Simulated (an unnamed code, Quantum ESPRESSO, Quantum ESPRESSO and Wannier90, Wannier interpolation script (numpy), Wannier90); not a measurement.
## Spin Hall response of CaPd

How well does CaPd turn a charge current into a spin current?

Main program and level: Quantum ESPRESSO and Wannier90; PBEsol, plane waves, spinors with spin–orbit coupling; Wannier interpolation.

In doubt: a PseudoDojo file used here is known to give poor structures and forces, which bears on pressures, cells, forces and phonons.

### Step 1. Set-up

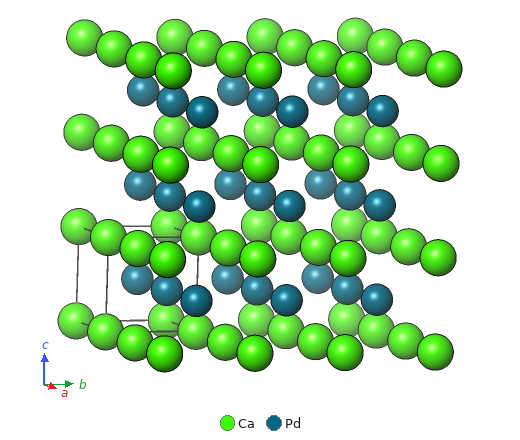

The starting structure, seen slightly off an axis (calcium green, palladium blue). 3×3×3 cells are drawn. Some periodic images of atoms are drawn too.

The cell is taken from the Materials Project. The cell comes from a database of computed structures and need not be a phase that has been made.

### Step 2. SCF on spinors

Without spin–orbit coupling the spin Hall conductivity of a non-magnetic crystal vanishes, so the run uses two-component states. It also sets the energy scale for the windows of the Wannier step.

scf.in

```
&control
  calculation = 'scf', prefix = 'w', outdir = './tmp', pseudo_dir = './pseudo'
/
&system
  ibrav = 0, nat = 2, ntyp = 2
  ecutwfc = 70
  occupations = 'smearing', smearing = 'fd', degauss = 0.003675
  nbnd = 55
  noncolin = .true., lspinorb = .true.
/
&electrons
  conv_thr = 1e-09, mixing_beta = 0.4, mixing_mode = 'TF', electron_maxstep = 100
/
CELL_PARAMETERS angstrom
 3.50568548 0.00000000 0.00000000
 0.00000000 3.50568548 0.00000000
 0.00000000 0.00000000 3.50568548
ATOMIC_SPECIES
 Ca 1.0 Ca.upf
 Pd 1.0 Pd.upf
ATOMIC_POSITIONS crystal
 Ca 0.00000000 0.00000000 0.00000000
 Pd 0.50000000 0.50000000 0.50000000
K_POINTS automatic
 4 4 4 0 0 0
```

On the command line:

```console
$ OMP_NUM_THREADS=1 mpirun -n 2 pw.x -nk 2 -in scf.in > scf.out
```

What it wrote:

```text
[excerpt: banner, timings and solver notes left out]
Program PWSCF v.7.5 starts
     bravais-lattice index     =            0
     lattice parameter (alat)  =       6.6248  a.u.
     unit-cell volume          =     290.7471 (a.u.)^3
     number of atoms/cell      =            2
     number of atomic types    =            2
     number of electrons       =        28.00
     number of Kohn-Sham states=           55
     kinetic-energy cutoff     =      70.0000  Ry
     charge density cutoff     =     280.0000  Ry
     scf convergence threshold =      1.0E-09
     mixing beta               =       0.4000
     number of iterations used =            8  TF        mixing
     Exchange-correlation= PBESOL
                           (   1   4  10   8   0   0   0)
     Non magnetic calculation with spin-orbit
     celldm(1)=   6.624785  celldm(2)=   0.000000  celldm(3)=   0.000000
     celldm(4)=   0.000000  celldm(5)=   0.000000  celldm(6)=   0.000000
     crystal axes: (cart. coord. in units of alat)
               a(1) = (   1.000000   0.000000   0.000000 )
               a(2) = (   0.000000   1.000000   0.000000 )
               a(3) = (   0.000000   0.000000   1.000000 )
     reciprocal axes: (cart. coord. in units 2 pi/alat)
               b(1) = (  1.000000  0.000000  0.000000 )
               b(2) = (  0.000000  1.000000  0.000000 )
               b(3) = (  0.000000  0.000000  1.000000 )
     PseudoPot. # 1 for Ca read from file:
     ./pseudo/Ca.upf
     Pseudo is Norm-conserving + core correction, Zval = 10.0
     Generated using ONCVPSP code by D. R. Hamann
     PseudoPot. # 2 for Pd read from file:
     ./pseudo/Pd.upf
     Pseudo is Norm-conserving + core correction, Zval = 18.0
     Generated using ONCVPSP code by D. R. Hamann
     atomic species   valence    mass     pseudopotential
     Ca               10.00     1.00000     Ca( 1.00)
     Pd               18.00     1.00000     Pd( 1.00)
     48 Sym. Ops., with inversion, found
   Cartesian axes
     site n.     atom                  positions (alat units)
         1        Ca     tau(   1) = (   0.0000000   0.0000000   0.0000000  )
         2        Pd     tau(   2) = (   0.5000000   0.5000000   0.5000000  )
     number of k points=    10  Fermi-Dirac smearing, width (Ry)=  0.0037
                       cart. coord. in units 2pi/alat
        k(    1) = (   0.0000000   0.0000000   0.0000000), wk =   0.0156250
        k(    2) = (   0.0000000   0.0000000   0.2500000), wk =   0.0937500
[... cut ...]
   -28.5751 -28.5751 -10.0221 -10.0221  -9.6719  -9.6719  -9.5928  -9.5928
     8.7320   8.7320   9.0322   9.0322   9.2590   9.2590   9.4241   9.4241
     9.4926   9.4926  11.3568  11.3568  11.9961  11.9961  14.0288  14.0288
    15.5322  15.5322  16.7593  16.7593  17.0247  17.0247  18.5035  18.5035
    20.2189  20.2189  22.2374  22.2374  22.3483  22.3483  22.8860  22.8860
    25.2973  25.2973  27.6083  27.6083  29.8422  29.8422  30.2225
          k = 0.2500-0.5000-0.5000 (  2888 PWs)   bands (ev):
   -72.0319 -72.0319 -40.9287 -40.9287 -36.4497 -36.4497 -36.4443 -36.4443
   -28.5654 -28.5654 -10.0471 -10.0471  -9.7107  -9.7107  -9.6156  -9.6156
     8.6315   8.6315   8.9187   8.9187   9.1893   9.1893   9.3251   9.3251
    10.4028  10.4028  12.0229  12.0229  12.5150  12.5150  12.6479  12.6479
    16.0614  16.0614  18.0115  18.0115  18.0489  18.0489  18.0782  18.0782
    18.6304  18.6304  20.3859  20.3859  22.5234  22.5234  23.3787  23.3787
    23.4398  23.4398  25.1227  25.1227  31.9708  31.9834  31.9925
          k =-0.5000-0.5000-0.5000 (  2872 PWs)   bands (ev):
   -72.0316 -72.0316 -40.9300 -40.9300 -36.4489 -36.4489 -36.4489 -36.4489
   -28.5553 -28.5553 -10.0702 -10.0702  -9.6999  -9.6999  -9.6999  -9.6999
     8.8598   8.8598   8.8598   8.8598   9.1088   9.1088  10.4209  10.4209
    10.4209  10.4209  12.0001  12.0001  12.2047  12.2047  12.2047  12.2047
    16.3023  16.3023  18.1235  18.1235  18.1235  18.1235  19.5285  19.5285
    19.5285  19.5285  19.5583  19.5583  21.8864  21.8864  22.0618  22.0618
    22.0618  22.0618  22.3339  22.3339  36.3739  36.3740  36.3740
     the Fermi energy is    11.5529 ev
!    total energy              =    -347.05328899 Ry
     estimated scf accuracy    <          9.2E-10 Ry
     smearing contrib. (-TS)   =      -0.00126005 Ry
     internal energy E=F+TS    =    -347.05202894 Ry
     The total energy is F=E-TS. E is the sum of the following terms:
     one-electron contribution =    -153.89918685 Ry
     hartree contribution      =      87.58140874 Ry
     xc contribution           =     -55.56302153 Ry
     ewald contribution        =    -225.17122930 Ry
     convergence has been achieved in  11 iterations
     XML data file, charge density, pseudopotentials, collected wavefunctions
     Called by init_run:
     Called by electrons:
     Called by c_bands:
     Called by *egterg:
     Called by h_psi:
                                        0.00s GPU  (     189 calls)
     General routines
     Parallel routines
=------------------------------------------------------------------------------=
   JOB DONE.
=------------------------------------------------------------------------------=
=------------------------------------------------------------------------------=
   JOB DONE.
=------------------------------------------------------------------------------=
```

The job ended after 22 s (2 MPI ranks of Arm Neoverse V2, shared host; 43 s of CPU time).

This step gave:

```yaml
fermi_energy: 11.55 eV
```

The run, held to time reversal, converged; its Fermi energy lies at 11.55 eV on this program's zero.

### Step 3. Reference path

A path that lies mostly off the mesh serves as the test of the interpolation.

bands.in

```
&control
  calculation = 'bands', prefix = 'w', outdir = './tmp', pseudo_dir = './pseudo', verbosity = 'low'
/
&system
  ibrav = 0, nat = 2, ntyp = 2
  ecutwfc = 70
  occupations = 'smearing', smearing = 'fd', degauss = 0.003675
  nbnd = 55
  noncolin = .true., lspinorb = .true.
/
&electrons
  conv_thr = 1e-09, mixing_beta = 0.4, mixing_mode = 'TF', electron_maxstep = 100, diago_full_acc = .true.
/
CELL_PARAMETERS angstrom
 3.50568548 0.00000000 0.00000000
 0.00000000 3.50568548 0.00000000
 0.00000000 0.00000000 3.50568548
ATOMIC_SPECIES
 Ca 1.0 Ca.upf
 Pd 1.0 Pd.upf
ATOMIC_POSITIONS crystal
 Ca 0.00000000 0.00000000 0.00000000
 Pd 0.50000000 0.50000000 0.50000000
K_POINTS crystal_b
6
 0.00000000 0.00000000 0.00000000 10
 0.00000000 0.50000000 0.00000000 10
 0.50000000 0.50000000 0.00000000 10
 0.00000000 0.00000000 0.00000000 10
 0.50000000 0.50000000 0.50000000 10
 0.00000000 0.50000000 0.00000000 10
```

On the command line:

```console
$ OMP_NUM_THREADS=1 mpirun -n 2 pw.x -nk 2 -in bands.in > bands.out
```

What it wrote:

```text
[excerpt: banner, timings and solver notes left out]
[banner, memory and clock lines left out]
     bravais-lattice index     =            0
     lattice parameter (alat)  =       6.6248  a.u.
     unit-cell volume          =     290.7471 (a.u.)^3
     number of atoms/cell      =            2
     number of atomic types    =            2
     number of electrons       =        28.00
     number of Kohn-Sham states=           55
     kinetic-energy cutoff     =      70.0000  Ry
     charge density cutoff     =     280.0000  Ry
     Exchange-correlation= PBESOL
[...]
-72.0326 -72.0326 -40.9247 -40.9247 -36.4467 -36.4467 -36.4355 -36.4355
   -28.5939 -28.5939 -10.0076 -10.0076  -9.6243  -9.6243  -9.4859  -9.4859
     8.4847   8.4847   8.8062   8.8062   9.4427   9.4427   9.6114   9.6114
     9.9882   9.9882  10.0518  10.0518  11.4096  11.4096  13.9465  13.9465
    15.1542  15.1542  15.2242  15.2242  17.1355  17.1355  18.2142  18.2142
    24.3831  24.3831  24.7195  24.7195  25.2132  25.2132  25.5742  25.5742
    25.6257  25.6257  25.7325  25.7325  26.1265  26.1265  27.9514
     XML data file, pseudopotentials, collected wavefunctions
                                        0.00s GPU  (    1030 calls)
                                        0.00s GPU  (    1030 calls)
```

Run time: 85 s. Hardware: 2 MPI ranks.

### Step 4. States on the Wannier mesh

This interface needs every point of a uniform mesh, without symmetry, and many empty states for the outer window.

nscf.in

```
&control
  calculation = 'nscf', prefix = 'w', outdir = './tmp', pseudo_dir = './pseudo', verbosity = 'low'
/
&system
  ibrav = 0, nat = 2, ntyp = 2
  ecutwfc = 70
  occupations = 'smearing', smearing = 'fd', degauss = 0.003675
  nbnd = 90
  noncolin = .true., lspinorb = .true.
  nosym = .true., noinv = .true.
/
&electrons
  conv_thr = 1e-09, mixing_beta = 0.4, mixing_mode = 'TF', electron_maxstep = 100, diago_full_acc = .true.
/
CELL_PARAMETERS angstrom
 3.50568548 0.00000000 0.00000000
 0.00000000 3.50568548 0.00000000
 0.00000000 0.00000000 3.50568548
ATOMIC_SPECIES
 Ca 1.0 Ca.upf
 Pd 1.0 Pd.upf
ATOMIC_POSITIONS crystal
 Ca 0.00000000 0.00000000 0.00000000
 Pd 0.50000000 0.50000000 0.50000000
K_POINTS crystal
64
 0.0000000000 0.0000000000 0.0000000000 0.01562500
 0.0000000000 0.0000000000 0.2500000000 0.01562500
 0.0000000000 0.0000000000 0.5000000000 0.01562500
 ... (the rest of the uniform mesh)
```

On the command line:

```console
$ OMP_NUM_THREADS=1 mpirun -n 2 pw.x -nk 2 -in nscf.in > nscf.out
```

What it wrote:

```text
[excerpt: banner, timings and solver notes left out]
[banner, memory and clock lines left out]
     bravais-lattice index     =            0
     lattice parameter (alat)  =       6.6248  a.u.
     unit-cell volume          =     290.7471 (a.u.)^3
     number of atoms/cell      =            2
     number of atomic types    =            2
     number of electrons       =        28.00
     number of Kohn-Sham states=           90
     kinetic-energy cutoff     =      70.0000  Ry
     charge density cutoff     =     280.0000  Ry
[...]
29.7976  29.7976  34.8125  34.8125  35.3604  35.3604  35.4131  35.4131
    35.9636  35.9636  36.1527  36.1527  36.9893  36.9893  39.1106  39.1106
    41.3438  41.3438  41.3758  41.3758  44.6061  44.6061  44.6838  44.6838
    46.8418  46.8418  46.8813  46.8813  47.4621  47.4621  48.2124  48.2124
    48.4401  48.4401
     the Fermi energy is    11.5529 ev
     (compare with:    11.5529 eV, computed in scf)
     XML data file, pseudopotentials, collected wavefunctions
                                        0.00s GPU  (    1188 calls)
                                        0.00s GPU  (    1188 calls)
```

The job ended after 3.2 min (2 MPI ranks; 6.4 min of CPU time).

### Step 5. Overlaps, projections and spin matrices

Overlaps between neighbouring points give spreads and the position operator; the spin matrices serve the spin current.

pw2wan.in

```
&inputpp
  outdir = './tmp', prefix = 'w', seedname = 'w'
  write_mmn = .true., write_amn = .true., write_spn = .true., spn_formatted = .true.
/
```

On the command line:

```console
$ OMP_NUM_THREADS=1 mpirun -n 2 pw2wannier90.x -in pw2wan.in > pw2wannier90.out
```

What it wrote:

```text
[excerpt: banner, timings and solver notes left out]
[banner, memory and clock lines left out]
     Reading nscf_save data
     ./tmp/w.save/
     IMPORTANT: XC functional enforced from input :
     Exchange-correlation= PBESOL
                           (   1   4  10   8   0   0   0)
     Any further DFT definition will be discarded
     Please, verify this is what you really want
     Reading collected, re-writing distributed wavefunctions
      Spin CASE ( non-collinear )
  Wannier mode is: standalone
  -----------------
  *** Reading nnkp
  -----------------
[...]
0.000000    0.000000    0.000000  1  1  1    1.000000
[... cut ...]
  *** Compute  A projections
  Number of local k points =       64
  AMN calculated
  ---------------
  *** Compute  M
  ---------------
  Number of local k points =       64
  MMN calculated
  ------------------
  *** Compute  Spin
  ------------------
  Number of local k points =       64
  SPIN calculated
  *** Orbital terms are not computed
  *** SHC terms are not computed
  ----------------
  *** Write bands
  ----------------
  *** Plot info is not printed
  *** Parity info is not printed
  ------------
  *** Stop pp
  ------------
     Internal routines:
     Internal routines:
```

Elapsed: 41 s, on 2 MPI ranks.

### Step 6. Wannier90

The subspace is chosen for smoothness across the zone with the frozen states kept; with no localisation steps the functions are the projections of the trial orbitals on that subspace.

w.win

```
num_wann = 36
num_bands = 74
exclude_bands = 1-16
dis_win_max = 45.61
dis_froz_max = 14.55
dis_num_iter = 100
dis_conv_tol = 1e-7
dis_mix_ratio = 0.8
num_iter = 0
conv_tol = 1e-6
conv_window = 4
num_print_cycles = 50
guiding_centres = true
spinors = true
spn_formatted = true
write_u_matrices = true
begin projections
f=0.000000,0.000000,0.000000:s;p;d
f=0.500000,0.500000,0.500000:s;p;d
end projections
begin unit_cell_cart
ang
 3.50568548 0.00000000 0.00000000
 0.00000000 3.50568548 0.00000000
 0.00000000 0.00000000 3.50568548
end unit_cell_cart
begin atoms_frac
Ca 0.00000000 0.00000000 0.00000000
Pd 0.50000000 0.50000000 0.50000000
end atoms_frac
mp_grid = 4 4 4
begin kpoints
 0.0000000000 0.0000000000 0.0000000000
 0.0000000000 0.0000000000 0.2500000000
 0.0000000000 0.0000000000 0.5000000000
 ... (the rest of the uniform mesh)
end kpoints
```

On the command line:

```console
$ OMP_NUM_THREADS=1 mpirun -n 2 wannier90.x w > wannier90.out
```

What it wrote:

```text
[excerpt: banners, tables of k-points and intermediate centres left out]
                                    SYSTEM
                                    ------
                              Lattice Vectors (Ang)
                    a_1     3.505685   0.000000   0.000000
                    a_2     0.000000   3.505685   0.000000
                    a_3     0.000000   0.000000   3.505685
                   Unit Cell Volume:      43.08428  (Ang^3)
                        Reciprocal-Space Vectors (Ang^-1)
                    b_1     1.792284   0.000000   0.000000
                    b_2     0.000000   1.792284   0.000000
                    b_3     0.000000   0.000000   1.792284
 *----------------------------------------------------------------------------*
 |   Site       Fractional Coordinate          Cartesian Coordinate (Ang)     |
 +----------------------------------------------------------------------------+
 | ca   1   0.00000   0.00000   0.00000   |    0.00000   0.00000   0.00000    |
 | pd   1   0.50000   0.50000   0.50000   |    1.75284   1.75284   1.75284    |
 *----------------------------------------------------------------------------*
                                ------------
                                K-POINT GRID
                                ------------
             Grid size =  4 x  4 x  4      Total points =   64
 *---------------------------------- MAIN ------------------------------------*
 |  Number of Wannier Functions               :                36             |
 |  Number of Objective Wannier Functions     :                36             |
 |  Number of input Bloch states              :                74             |
[... cut ...]
  WF centre and spread    4  ( -0.000000, -0.000000,  0.000000 )     2.62338054
  WF centre and spread    5  ( -0.000000,  0.000000, -0.000000 )     2.62338165
  WF centre and spread    6  (  0.000000, -0.000000, -0.000000 )     2.62338165
  WF centre and spread    7  (  0.000000, -0.000000, -0.000000 )     2.62338165
  WF centre and spread    8  ( -0.000000,  0.000000, -0.000000 )     2.62338165
  WF centre and spread    9  ( -0.000000, -0.000000,  0.000000 )     1.24981605
  WF centre and spread   10  ( -0.000000, -0.000000,  0.000000 )     1.24981605
  WF centre and spread   11  ( -0.000000,  0.000000,  0.000000 )     0.88803536
  WF centre and spread   12  (  0.000000, -0.000000,  0.000000 )     0.88803537
  WF centre and spread   13  (  0.000000, -0.000000,  0.000000 )     0.88803536
  WF centre and spread   14  ( -0.000000,  0.000000, -0.000000 )     0.88803536
  WF centre and spread   15  (  0.000000, -0.000000, -0.000000 )     1.24981609
  WF centre and spread   16  (  0.000000,  0.000000, -0.000000 )     1.24981609
  WF centre and spread   17  (  0.000000, -0.000000, -0.000000 )     0.88803535
  WF centre and spread   18  (  0.000000,  0.000000, -0.000000 )     0.88803535
  WF centre and spread   19  (  1.752843,  1.752843,  1.752843 )     2.07831820
  WF centre and spread   20  (  1.752843,  1.752843,  1.752843 )     2.07831820
  WF centre and spread   21  (  1.752843,  1.752843,  1.752843 )     2.13606236
  WF centre and spread   22  (  1.752843,  1.752843,  1.752843 )     2.13606236
  WF centre and spread   23  (  1.752843,  1.752843,  1.752843 )     2.13606270
  WF centre and spread   24  (  1.752843,  1.752843,  1.752843 )     2.13606270
  WF centre and spread   25  (  1.752843,  1.752843,  1.752843 )     2.13606270
  WF centre and spread   26  (  1.752843,  1.752843,  1.752843 )     2.13606270
  WF centre and spread   27  (  1.752843,  1.752843,  1.752843 )     0.76747567
  WF centre and spread   28  (  1.752843,  1.752843,  1.752843 )     0.76747567
  WF centre and spread   29  (  1.752843,  1.752843,  1.752843 )     0.77822137
  WF centre and spread   30  (  1.752843,  1.752843,  1.752843 )     0.77822137
  WF centre and spread   31  (  1.752843,  1.752843,  1.752843 )     0.77822137
  WF centre and spread   32  (  1.752843,  1.752843,  1.752843 )     0.77822137
  WF centre and spread   33  (  1.752843,  1.752843,  1.752843 )     0.76747567
  WF centre and spread   34  (  1.752843,  1.752843,  1.752843 )     0.76747567
  WF centre and spread   35  (  1.752843,  1.752843,  1.752843 )     0.77822139
  WF centre and spread   36  (  1.752843,  1.752843,  1.752843 )     0.77822139
  Sum of centres and spreads ( 31.551169, 31.551169, 31.551169 )    55.82122986
         Spreads (Ang^2)       Omega I      =    32.781015232
        ================       Omega D      =     0.000065173
                               Omega OD     =    23.040149458
    Final Spread (Ang^2)       Omega Total  =    55.821229862
 Writing checkpoint file w.chk... done
 *---------------------------------------------------------------------------*
 |                               PLOTTING                                    |
 *---------------------------------------------------------------------------*
 *===========================================================================*
 *===========================================================================*
 All done: wannier90 exiting
```

Numbers from this step:

```yaml
gauge_invariant_spread: 32.78 Å²
diagonal_spread: 6.52e-5 Å²
off_diagonal_spread: 23.04 Å²
total_spread: 55.82 Å²
```

(Part 1 of 3 ends here.)

[Logs and program files are shortened in this print: banners, set-up blocks, solver, clock and traceback lines can be left out without a mark of their own.]

[Logs are printed without paths, hosts, clocks, repeated set-up lines and the standing remarks that a program may print on its own settings, such as how far it seeks lower states.]

[Hosts, paths, dates, database ids (printed as entryN), source tags and the programs' standing remarks are cut or masked in the printed files.]

[Where a cell is said to come from a database of computed structures, the database is the Materials Project.]

[Lattice constants of own cells that a recipe calls measured were typed without a cited source.]
